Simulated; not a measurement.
# Exchange in CrO₂, computed in two ways

CrO₂ in the tetragonal space group P4₂/mnm, with a = 4.421 Å and c = 2.917 Å. Both sets of couplings belong to the same ferromagnetic state, computed with PBEsol+U (a plane-wave cutoff of 420 eV and 8 × 8 × 10 k-points), with U = 3.5 eV on Cr d. One comes from small turns of the moments, whose directions were held while everything else could respond; the other from the magnetic force theorem: the moments turn rigidly by small angles and nothing else responds. Energies follow E = −Σ J(ij) e(i)·e(j) with each pair counted twice, so J > 0 favours parallel moments.

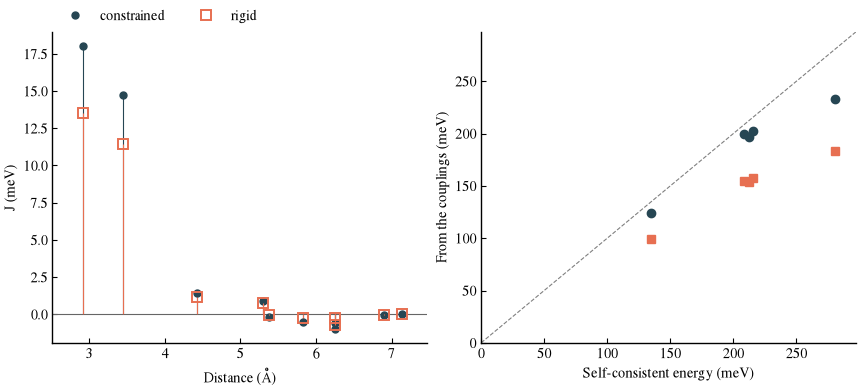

At 2.92 Å, where coupling is strongest, J is 18.0 meV with constrained and 13.6 meV with rigid moments. The second plot sets the energies of five other collinear orders, as the couplings predict them, against self-consistent runs (all per magnetic atom and from this state). The constrained set is off by 47.1 meV at most, the rigid one by 97.1 meV, and the constrained set is closer for every order. Rigid moments are the cheaper approximation; they can miss the size of a coupling and at times its sign. The measured Curie temperature is about 393 K (arXiv:cond-mat/0701671).

Wall times of the underlying runs (PBEsol+U, spin-polarised, CrO2, cutoff 420 eV), all on 4 threads of Arm Neoverse V1, shared host:

| run | atoms | k-mesh | runs | wall time |
| --- | --- | --- | --- | --- |
| SCF | 12 | 8×8×5 | 1 | 17 s |
| SCF | 6 | 8×8×10 | 1 | 13 s |
| SCF | 12 | 8×4×10 | 1 | 30 s |
| SCF | 12 | 7×7×14 | 1 | 27 s |
| SCF | 12 | 7×6×10 | 1 | 30 s |
| SCF, exchange couplings and bands, from a saved state | 6 | 8×8×10 | 2 | 48 s to 31 min each |

Each time is that of one step. Some steps read the files of earlier runs, which need not all be listed here.
